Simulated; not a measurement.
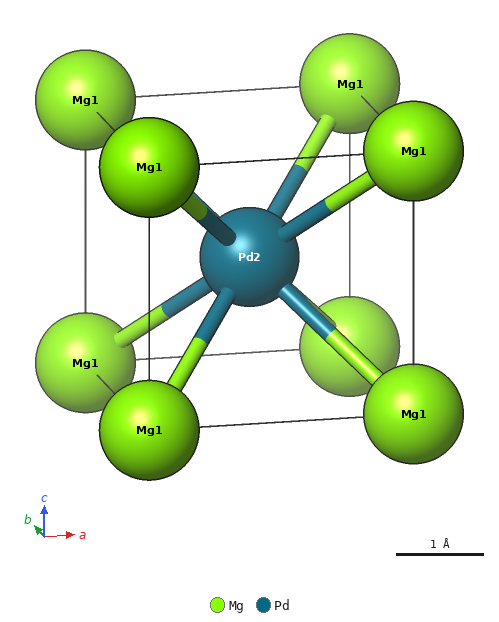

The input geometry (ball-and-stick view of the cell of the calculation, seen slightly off an axis; atoms are numbered from 1 in the order of the input). An atom can appear more than once, as a periodic image. Near neighbours in the periodic cell (some may lie outside the picture): Mg has 8 Pd at 2.73 Å; Pd has 8 Mg at 2.73 Å.

# Single-point calculation of MgPd

MgPd (Pm-3m, 2 atoms in the cell), computed with DFT, r2SCAN, PAW with the program's default frozen-core files, scalar-relativistic; levels and slopes on a fine mesh, independent-particle optical spectra, no spin polarisation.

The structure derives from an entry of the Crystallography Open Database. It belongs to a series of runs on one base structure; here: PAW files in place of LAPW. Figures and captions count atoms from 1; the log counts them from 0 in places.

Input file
```yaml
crystal:
  lattice:
    - [3.15389548802, 0.0, 0.0]
    - [0.0, 3.15389548802, 0.0]
    - [0.0, 0.0, 3.15389548802]
  atoms:
    - { symbol: Mg, position: [0.0, 0.0, 0.0] }
    - { symbol: Pd, position: [0.5, 0.5, 0.5] }
kpoints:
  mp_grid: { grid: [12, 12, 12] }
scf:
  occupations: { method: fermi_dirac, width: 0.08 }
hamiltonian:
  xc: r2scan
  pseudopotentials: { kind: paw }
output:
  forces: true
  stress: true
  eigenvalues: true
  eigenstates:
    nscf_kmesh: { grid: [16, 16, 16] }
    de_dk: true
    e_range: [-14, 14]
  optics:
    e_range: [0, 25]
    de: 0.2
    sigma: 0.2
    bands: { spectra_wanted_up_to: 25 }
    nscf_kmesh: { grid: [16, 16, 16] }
    drude_damping: 0.2
checkpoint:
  write: ck
  write_wavefunctions: false
```

Machine: 1 thread of Intel Xeon (Granite Rapids), 64 GiB of memory available, shared host.

Launch command:
```bash
dft run input.yaml --threads 1 --pin off --max-ram 3072MiB --backend cpu --events-out ev --progress --plain --runs-dir out
```

Output
```
Engine: dft, x86_64-unknown-linux-gnu
Pseudopotentials: kind: paw
Pseudopotential: Mg, paw, valence charge 10, recommended cutoff 500 eV (meta_gga), Mg.paw
Pseudopotential: Pd, paw, valence charge 18, recommended cutoff 500 eV (meta_gga), Pd.paw
Functional definition: r2SCAN
  parameter k0 = 0.174
  parameter k1 = 0.065
  parameter a1 = 4.9479
  exchange = r2scan_x(k0 = k0, k1 = k1, a1 = a1)
  correlation = r2scan_c
Crystal: 2 atoms, lattice volume = 31.372 Å³
Basis set: ecut = 500 eV, 799 PW (Γ), exchange–correlation on 96×96×96 points (64 copies of the dense FFT grid, shifted against one another)
Bands: 18, of which v1, the nominal top of the filled ones, is band 14 counted from 1 (13 counted from 0)
Symmetry: 48 space group operations
Space group: Pm-3m (ITA 221), of the structure as read, at distance tolerance 3.2e-5 Å
k-points: 84 of 1728
Non-local potential: Mg, projectors of the file, l = 0: 3, l = 1: 2, l = 2: 1
Non-local potential: Pd, projectors of the file, l = 0: 2, l = 1: 2, l = 2: 2, l = 3: 1
PAW form: soft (Blöchl's): semilocal exchange-correlation on the pseudo side does not see the compensation charge
PAW frozen core: Mg, regenerated for the run's functional (the file was generated under x = pbe(κ = 0.804, μ = 0.2195149727645171), c = pbe(β = 0.06672455060314922))
PAW frozen core: Pd, regenerated for the run's functional (the file was generated under x = pbe(κ = 0.804, μ = 0.2195149727645171), c = pbe(β = 0.06672455060314922))
PAW one-centre angular grid: Mg, 302 points (default); XC on 224 Gauss nodes
PAW one-centre angular grid: Pd, 590 points (default); XC on 160 Gauss nodes
Initial density: superposition of atomic densities (neutral atoms: chi_scale 0, normalization atom), corrected by the library's trained network
Initial wavefunctions: pseudopotential atomic-orbital guess
Functional: x = r2scan, c = r2scan; τ floored in thin density (d = 2e-4 eV/Å³)
SCF iter   1: F=—  HF=-8913.576559 eV  |F-HF|=—  |Δ(HF+E_count)|=         —  Δρ=1.16e-2  dr2=2.75e-2  dr2_τ=9.23e-3  ethr=1.77e-3  ⟨swp⟩=5.1  Hψ=6959  notcnv=0
preconditioner: auto → none  [metal: Δε(μ)=0.055 eV  Ē_g=9.916 eV  σ=0.080 eV  W_gap=0.17  n_scr=6 (ndim 8)  ℏωp=23.0 eV  f_vac=0.000  D(μ)=0.70/eV (n_scr^D=6)  sad-step TF]
SCF iter   2: F=—  HF=-8913.604349 eV  |F-HF|=—  |Δ(HF+E_count)|=   2.78e-2  Δρ=5.82e-3  dr2=5.70e-3  dr2_τ=4.27e-4  ethr=9.82e-5  ⟨swp⟩=2.0  Hψ=3255  notcnv=0  defer=4
SCF iter   3: F=—  HF=-8913.603630 eV  |F-HF|=—  |Δ(HF+E_count)|=   7.19e-4  Δρ=1.83e-3  dr2=1.32e-3  dr2_τ=9.43e-5  ethr=2.04e-5  ⟨swp⟩=2.5  Hψ=2650  notcnv=0  defer=4
SCF iter   4: F=—  HF=-8913.603556 eV  |F-HF|=—  |Δ(HF+E_count)|=   7.42e-5  Δρ=1.28e-3  dr2=6.30e-4  dr2_τ=4.61e-5  ethr=4.72e-6  ⟨swp⟩=2.0  Hψ=2005  notcnv=0  defer=4
SCF iter   5: F=—  HF=-8913.603458 eV  |F-HF|=—  |Δ(HF+E_count)|=   9.80e-5  Δρ=5.25e-4  dr2=1.02e-4  dr2_τ=1.17e-6  ethr=2.25e-6  ⟨swp⟩=1.1  Hψ=1522  notcnv=0  defer=4
SCF iter   6: F=—  HF=-8913.603442 eV  |F-HF|=—  |Δ(HF+E_count)|=   1.55e-5  Δρ=1.04e-4  dr2=3.88e-6  dr2_τ=3.67e-8  ethr=3.66e-7  ⟨swp⟩=2.1  Hψ=1728  notcnv=0  defer=4
SCF iter   7: F=—  HF=-8913.603451 eV  |F-HF|=—  |Δ(HF+E_count)|=   9.13e-6  Δρ=9.17e-6  dr2=2.35e-8  dr2_τ=1.05e-9  ethr=1.39e-8  ⟨swp⟩=2.0  Hψ=1915  notcnv=0  defer=4
SCF iter   8: F=—  HF=-8913.603451 eV  |F-HF|=—  |Δ(HF+E_count)|=   3.80e-7  Δρ=1.01e-6  dr2=2.53e-10  dr2_τ=1.05e-11  ethr=8.40e-11  ⟨swp⟩=2.0  Hψ=2519  notcnv=0  defer=4
SCF iter   9: F=-8913.603451 eV  HF=-8913.603451 eV  |F-HF|=1.82e-12  |Δ(HF+E_count)|=  7.28e-12  Δρ=1.40e-7  dr2=4.62e-12  dr2_τ=1.14e-13  ethr=1.00e-12  ⟨swp⟩=4.3  Hψ=7388  notcnv=0
SCF 1 converged in 9 iterations: F = -8913.603451 eV  dr2 = 4.62e-12
  greatest PAW one-centre occupation: 1.003 electrons in one spin orbital (limit 2), on the Pd atom at site 1 (counted from 0), in its partial waves of l = 0
NSCF: frozen V_eff on 165 k-points
Optics k sum: 0 of 165 k-points
Optics k sum: 9 of 165 k-points
Optics k sum: 17 of 165 k-points
Optics k sum: 25 of 165 k-points
Optics k sum: 33 of 165 k-points
Optics k sum: 42 of 165 k-points
Optics k sum: 50 of 165 k-points
Optics k sum: 58 of 165 k-points
Optics k sum: 66 of 165 k-points
Optics k sum: 75 of 165 k-points
Optics k sum: 83 of 165 k-points
Optics k sum: 91 of 165 k-points
Optics k sum: 99 of 165 k-points
Optics k sum: 108 of 165 k-points
Optics k sum: 116 of 165 k-points
Optics k sum: 124 of 165 k-points
Optics k sum: 132 of 165 k-points
Optics k sum: 141 of 165 k-points
Optics k sum: 149 of 165 k-points
Optics k sum: 157 of 165 k-points
Optics k sum: 165 of 165 k-points
Optics k sum: 0 of 165 k-points
Optics k sum: 9 of 165 k-points
Optics k sum: 17 of 165 k-points
Optics k sum: 25 of 165 k-points
Optics k sum: 33 of 165 k-points
Optics k sum: 42 of 165 k-points
Optics k sum: 50 of 165 k-points
Optics k sum: 58 of 165 k-points
Optics k sum: 66 of 165 k-points
Optics k sum: 75 of 165 k-points
Optics k sum: 83 of 165 k-points
Optics k sum: 91 of 165 k-points
Optics k sum: 99 of 165 k-points
Optics k sum: 108 of 165 k-points
Optics k sum: 116 of 165 k-points
Optics k sum: 124 of 165 k-points
Optics k sum: 132 of 165 k-points
Optics k sum: 141 of 165 k-points
Optics k sum: 149 of 165 k-points
Optics k sum: 157 of 165 k-points
Optics k sum: 165 of 165 k-points
Optics k sum: 0 of 165 k-points
Optics k sum: 9 of 165 k-points
Optics k sum: 17 of 165 k-points
Optics k sum: 25 of 165 k-points
Optics k sum: 33 of 165 k-points
Optics k sum: 42 of 165 k-points
Optics k sum: 50 of 165 k-points
Optics k sum: 58 of 165 k-points
Optics k sum: 66 of 165 k-points
Optics k sum: 75 of 165 k-points
Optics k sum: 83 of 165 k-points
Optics k sum: 91 of 165 k-points
Optics k sum: 99 of 165 k-points
Optics k sum: 108 of 165 k-points
Optics k sum: 116 of 165 k-points
Optics k sum: 124 of 165 k-points
Optics k sum: 132 of 165 k-points
Optics k sum: 141 of 165 k-points
Optics k sum: 149 of 165 k-points
Optics k sum: 157 of 165 k-points
Optics k sum: 165 of 165 k-points
Optics k sum: 0 of 165 k-points
Optics k sum: 9 of 165 k-points
Optics k sum: 17 of 165 k-points
Optics k sum: 25 of 165 k-points
Optics k sum: 33 of 165 k-points
Optics k sum: 42 of 165 k-points
Optics k sum: 50 of 165 k-points
Optics k sum: 58 of 165 k-points
Optics k sum: 66 of 165 k-points
Optics k sum: 75 of 165 k-points
Optics k sum: 83 of 165 k-points
Optics k sum: 91 of 165 k-points
Optics k sum: 99 of 165 k-points
Optics k sum: 108 of 165 k-points
Optics k sum: 116 of 165 k-points
Optics k sum: 124 of 165 k-points
Optics k sum: 132 of 165 k-points
Optics k sum: 141 of 165 k-points
Optics k sum: 149 of 165 k-points
Optics k sum: 157 of 165 k-points
Optics k sum: 165 of 165 k-points
NSCF: frozen V_eff on 165 k-points
output.optics: what the bands over the 41 summed would add to eps1, eps2 and the energy-loss function is held between a lower and an upper bound (5 Lanczos steps). eps1, eps2 and their loss function (loss_summed_bands) are given on every row as the summed bands alone make them. Along an axis, on a row where the two bounds hold the loss function to about 1 % of the greater of itself and 0.5 % of |1/eps|, its cell (loss_completed) is given, with the completed eps1 and eps2 that it is formed of (a cell that is left empty reads nan in the table and null in the record). The two bounds hold it so along every axis on all 125 rows up to 25.000 eV. The run works to bound the rows up to 25.000 eV and no higher ones: a peak of the loss function over that energy may be left empty with no warning. To have the run work for it, set output.optics.bands.spectra_wanted_up_to to a higher energy. perfect_screening_sum, loss_f_sum_n_eff and, beside carriers, perfect_screening_limit are those of loss_summed_bands: over the bounded function the two sums would run over rows that are not all bounded, and lack what the bands left out lay past the top of the energy grid. Bounded is said of the bands left out alone, which are those that the basis at basis.ecutwfc holds: it says nothing of that cutoff, of the k-point mesh, of what the sum inside its cells errs by (eps2_relative_error), of the factors of all_electron_strengths, nor of how far the SCF is converged. The bands left out are taken at the k-points, and what their mean over the points' cells stands off that by is in neither bound: the run's estimate of it, which the test of a row counts in, is 0.02 % of |eps| at the most among the values given; where the mean stood off by over 0.5 % the points' spread read 0.1 to 3 times that
SCF converged after 9 iterations
Free energy (F): -8913.603451 eV
Harris-Foulkes:  -8913.603451 eV  (|F-HF|=1.82e-12)
Internal energy: -8913.588829 eV  (E = F + TS)
E sigma→0 (E₀):  -8913.596140 eV
Entropy (-TS):   -0.014622 eV (-7.311 meV/atom)
Fermi energy:    13.679679 eV
--- Per-component energies (eV) ---
  E_band       = -556.081166
  E_kinetic    = 593.176514
  E_local      = -3496.665086  (includes V_loc(G=0)·N_el)
  E_nonlocal   = 312.421545
  E_hartree    = 1339.898190
  E_xc         = -188.519284
  E_vxc        = -274.731991  (∫ρ·V_xc dr)
  E_paw        = -4068.092378  (= ΣΔE_a)
  E_vpaw       = -390.699963  (= ΣTr[D̂ρ^β])
  E_aug_tail   = 0.000103  (compensation charges beyond the density's cutoff)
  E_vtau       = 20.621239  (kinetic-family band-sum trace: ∫τ·v_τ [+ j·A + Jᵃ·Aᵃ] dr)
  E_ewald      = -3405.330138
  E_core_change = -0.478295  (= ΣΔE_core)
  E_smearing   = -0.014622  (= −TS)
  E_closure    = 0.000000  (closes the sum)
  Σ components = -8913.603451   (vs F -8913.603451, Δ=0.00e0)
--- Forces (eV/Å), atoms counted from 1 ---
  atom   1  Mg    -0.00000000     0.00000000     0.00000000
  atom   2  Pd     0.00000000     0.00000000     0.00000000
  max |Σ_I F_I| component: 2.30e-29 eV/Å
--- Stress (GPa, compression-positive) ---
       -0.003052       0.000000      -0.000000
        0.000000      -0.003052       0.000000
        0.000000       0.000000      -0.003052
  P = ⅓ Tr σ = -0.0031 GPa (-0.031 kbar)
--- Band table (eV; the first three rows and the last of 84) ---
  k-point 0: bands = ["-73.2211", "-64.3277", "-38.1046", "-38.1046", "-38.1046", "-29.4248", "-29.4248", "-29.4248", "5.6648", "9.3885", "9.3885", "11.4471", "11.4471", "11.4471", "21.2527", "21.2527", "21.2527", "23.9229"]
  k-point 1: bands = ["-73.2209", "-64.3276", "-38.1081", "-38.1042", "-38.1042", "-29.4263", "-29.4247", "-29.4247", "5.7872", "9.4134", "9.4397", "11.3866", "11.3866", "11.4539", "20.1846", "21.4185", "21.4185", "23.8341"]
  k-point 2: bands = ["-73.2203", "-64.3274", "-38.1179", "-38.1034", "-38.1034", "-29.4306", "-29.4246", "-29.4246", "6.1452", "9.4823", "9.5816", "11.2272", "11.2272", "11.4722", "18.3988", "21.8888", "21.8888", "23.5880"]
  k-point 83: bands = ["-73.2121", "-64.3242", "-38.1476", "-38.1476", "-38.1476", "-29.4438", "-29.4438", "-29.4438", "9.1707", "9.1707", "9.1707", "12.2752", "12.2752", "17.2744", "17.2744", "17.2744", "20.9607", "21.1854"]
--- Fermi surface from the table of eigenstates, both spin states counted (twice the sheets' area in a run without spin) ---
  How far the three rows differ hints at the mesh's error and does not bound it.
  reading                E - E_F (eV)   area (Å⁻²)  resistivity times mean free path along x, y, z (Ω·m²), under one mean free path over the surface
  by tetrahedra                0.0706       38.329  7.9761e-16  7.9761e-16  7.9761e-16
  by the states' slopes       -0.0051       27.527  1.1106e-15  1.1106e-15  1.1106e-15
  on every second point        0.2048       28.505  1.0725e-15  1.0725e-15  1.0725e-15
```

Results in brief

| quantity | value |
| --- | --- |
| outcome | converged |
| space group (tolerance 0.01 Å) | Pm-3m (221) |
| electrons treated | 28 |
| free energy | −8913.6035 eV |
| Fermi energy | 13.680 eV |
| pressure | 0.00 GPa |
| largest force (length of the vector) | under 0.001 eV/Å |
| wall time | 1.8 min |
| peak memory | 1 GiB |

Remarks

Warnings of the run: the optical spectrum is taken on partly filled bands.
